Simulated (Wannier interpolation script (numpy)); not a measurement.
# Anomalous Hall conductivity of Fe from two sets of Wannier functions

Fe, cubic, space group Im3̄m (No. 229); a = 2.886 Å. One run (PBEsol with spin–orbit coupling in the unnamed code) was turned into two sets of Wannier functions: one by projecting on atomic orbitals, one whose spread was then minimised. The physics shouldn't depend on this choice, so the difference hints at the error of the interpolation and of the sums, which run over 90 × 90 × 90 and 60 × 60 × 60 points. Counted along the magnetisation, which points along a cube edge, with Fermi occupations at 300 K.

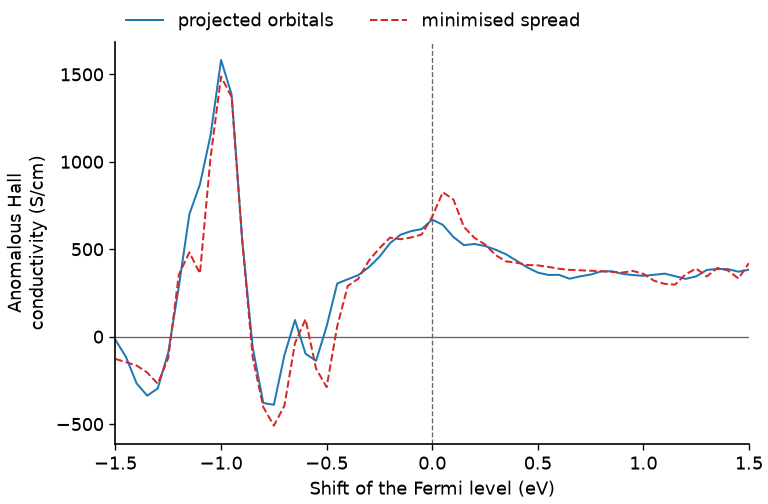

At the Fermi level the anomalous Hall conductivity is 669 with the projected orbitals and 686 S/cm with the minimised spread. Over the range shown the curves lie at most 510 S/cm apart, at −1.10 eV, or 32 % of the largest value. Only the intrinsic part is computed, which comes from the bands of the perfect crystal; scattering at impurities adds to it in experiment.

Measured cost of the runs behind these results (Wannier interpolation script, PBEsol, spin-orbit, Fe, 1 atom, k-mesh 5×5×5, cutoff 860 eV), all on 2 threads of Arm Neoverse V2, shared host:

| run | wall time |
| --- | --- |
| sums over meshes up to 90×90×90 | 32 s |
| sums over meshes up to 25×25×25 | 4.3 s |

Each time is that of one step. Some steps read the files of earlier runs, which need not all be listed here.
